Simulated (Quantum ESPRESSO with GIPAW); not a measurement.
# Assigning the 39K lines of K3YF6

The values are calculated: DFT, PBEsol, plane-wave PAW (pslibrary 1.0.0 recipes), scalar-relativistic, GIPAW shieldings (Quantum ESPRESSO with GIPAW, a patched development version). Shieldings are without the macroscopic shape term, which is common to all sites.

```cif
data_structure
_symmetry_space_group_name_H-M 'P 1'
_symmetry_Int_Tables_number 1
_cell_length_a 6.2823
_cell_length_b 6.5671
_cell_length_c 10.7795
_cell_angle_alpha 90.000
_cell_angle_beta 124.171
_cell_angle_gamma 90.000
_cell_volume 367.95
loop_
_atom_site_label
_atom_site_type_symbol
_atom_site_fract_x
_atom_site_fract_y
_atom_site_fract_z
_atom_site_occupancy
Y1 Y 0.00000 0.00000 0.00000 1
Y2 Y 0.00000 0.50000 0.50000 1
K3 K 0.50000 0.50000 0.00000 1
K4 K 0.50000 0.00000 0.50000 1
K5 K 0.27692 0.44581 0.25783 1
K6 K 0.72308 0.94581 0.24217 1
K7 K 0.72308 0.55419 0.74217 1
K8 K 0.27692 0.05419 0.75783 1
F9 F 0.67062 0.82242 0.94986 1
F10 F 0.32938 0.32242 0.55014 1
F11 F 0.32938 0.17758 0.05014 1
F12 F 0.67062 0.67758 0.44986 1
F13 F 0.75293 0.23251 0.42324 1
F14 F 0.24707 0.73251 0.07676 1
F15 F 0.24707 0.76749 0.57676 1
F16 F 0.75293 0.26749 0.92324 1
F17 F 0.10411 0.43620 0.72486 1
F18 F 0.89589 0.93620 0.77514 1
F19 F 0.89589 0.56380 0.27514 1
F20 F 0.10411 0.06380 0.22486 1
```

The cell is a computed entry of the Materials Project. The coordinates shown are those after relaxation (atoms relaxed).

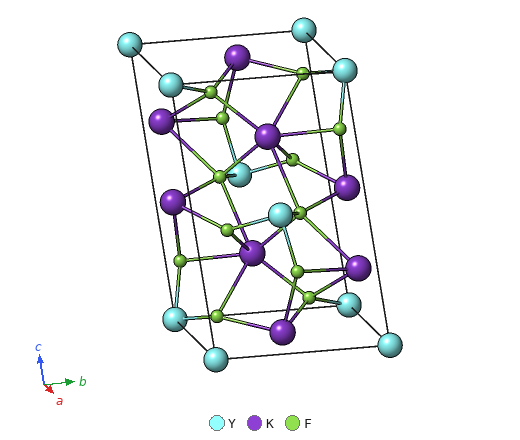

The structure (yttrium teal, potassium purple, fluorine green). Bonds to atoms that aren't drawn are left out. Some periodic images of atoms are drawn too.

The K sites:

| site | atom no. | atoms in cell | site symmetry | surroundings | bonds (Å) |
| --- | --- | --- | --- | --- | --- |
| K(1) | 3 | 2 | -1 | KF6 | 2.56 to 2.65 |
| K(2) | 5 | 4 | 1 | KF7 | 2.62 to 3.09 |

The lines, in order of position:

| line | σ_iso (ppm) | relative area | span (ppm) | skew |
| --- | --- | --- | --- | --- |
| A | 1201.0 | 2 | 25.9 | 0.41 |
| B | 1183.7 | 1 | 25.8 | 0.11 |

Q: Assign the lines to the sites.

The calculated assignment is A is K(2) (KF7); B is K(1) (KF6). The areas settle A and B, whose multiplicities are unique.

Measured cost of this study's runs, whether or not they are used above (PBEsol, K3YF6, 20 atoms, k-mesh 3×2×2, cutoff 55 Ry), all on 4 MPI ranks of Arm Neoverse V1, shared host:

| program | run | wall time |
| --- | --- | --- |
| Quantum ESPRESSO's pw.x | SCF | 2.7 min |
| Quantum ESPRESSO's gipaw.x | NMR shieldings | 34 min |

Each time is that of one step. Some steps read the files of earlier runs, which need not all be listed here.

[Banner, clock, file and message-heading lines were taken out of the pw.x and gipaw.x logs.]

[Logs are printed without paths, hosts, clocks, repeated set-up lines and the standing remarks that a program may print on its own settings, such as how far it seeks lower states.]

[Hosts, paths, dates, database ids (printed as entryN), source tags and the programs' standing remarks are cut or masked in the printed files.]

[This study's Quantum ESPRESSO runs used a patched development version (8.0dev).]
